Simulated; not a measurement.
# Density of states of TlF monolayer

TlF monolayer, a = 3.647 Å in the plane. An LDA calculation by the program (a plane-wave cutoff of 420 eV and 8 × 8 × 1 k-points). The curves are smoothed (Gaussian, σ = 0.28 eV). Zero is the top of the valence band.

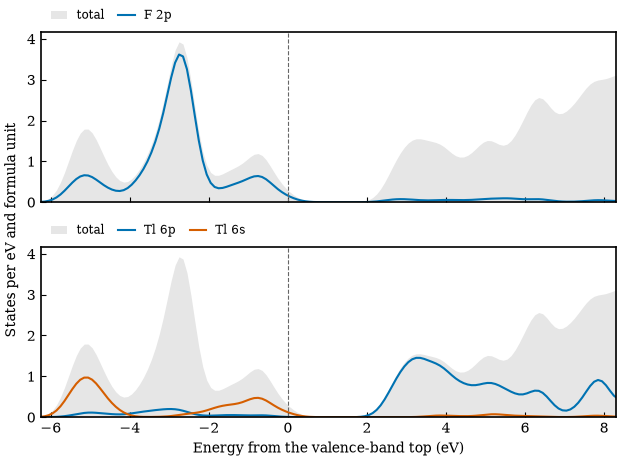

## Exercises

1. What are the lowest empty states made of?
2. Which shell makes up most of the top of the valence band?
3. Where in the plot is the highest peak of filled states, and what makes it?

## Answers

1. Almost purely Tl 6p (91 %), counted over 1.5 eV from the edge.
2. A mix of F 2p (54 %) and Tl 6s (41 %), counted over the uppermost 1 eV.
3. Near −2.8 eV; nearly all F 2p (93 %).

LDA as a rule gives too small a gap. Spin–orbit coupling is left out. It splits the 6p states of Tl by over 1 eV, which narrows such gaps, often by several tenths of an eV.

Cost of the run (SCF, states at listed k-points, fields at the nuclei and DOS, LDA, TlF, 2 atoms, k-mesh 8×8×1, cutoff 420 eV): 3.6 s of wall time on 8 threads of Arm Neoverse N1, shared host.
